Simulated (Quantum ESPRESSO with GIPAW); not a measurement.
# Parts of the ¹⁷O shielding in SiO₂

SiO₂ in the orthorhombic space group Imma. Shieldings were computed by the GIPAW method with PBEsol in Quantum ESPRESSO, after the atoms had been relaxed in the given cell. The method adds up four parts: the currents of the core electrons, of the valence electrons as smooth waves, and two corrections for what these waves miss close to the nucleus, one diamagnetic and one paramagnetic.

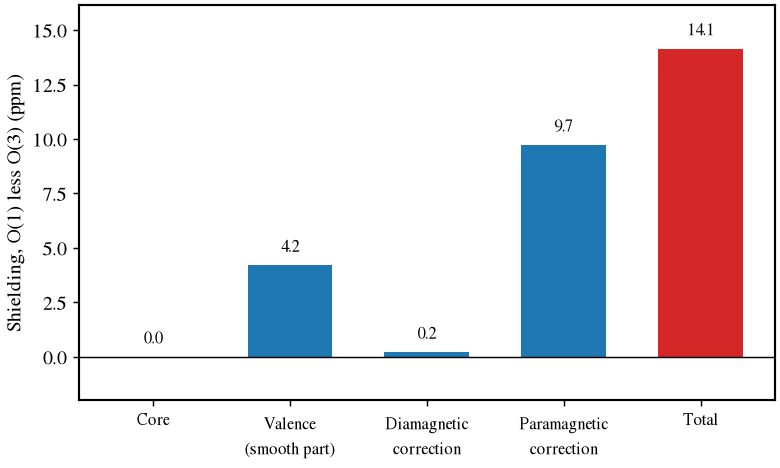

| site | neighbours | core | valence | diamagnetic corr. | paramagnetic corr. | shielding (ppm) |
| --- | --- | --- | --- | --- | --- | --- |
| O(3) | the bridge Si–O–Si (angle 158°) | 270.5 | 62.0 | 18.6 | −139.4 | 211.8 |
| O(2) | the bridge Si–O–Si (angle 150°) | 270.5 | 62.6 | 18.6 | −138.2 | 213.5 |
| O(1) | the bridge Si–O–Si (angle 180°) | 270.5 | 66.2 | 18.8 | −129.7 | 225.9 |

O(1) is shielded by 14.1 ppm more than O(3). Most of this, 9.7 ppm, comes from the paramagnetic correction. The core, though it shields strongly, is taken from the free atom and drops out of the difference. Paramagnetic currents need empty states that the field can mix in, so they answer to bonding far more than diamagnetic ones do. SiO₂ normally takes another structure (P3₁21).

Measured cost of this study's runs, whether or not they are used above (PBEsol, SiO2, 12 atoms, k-mesh 4×4×4, cutoff 55 Ry), all on 4 MPI ranks of Arm Neoverse V1, shared host:

| program | run | wall time |
| --- | --- | --- |
| Quantum ESPRESSO | SCF | 4 min |
| Quantum ESPRESSO's gipaw.x | NMR shieldings | 18 min |

Each time is that of one step. Some steps read the files of earlier runs, which need not all be listed here.

[This study's Quantum ESPRESSO runs used a patched development version (8.0dev).]
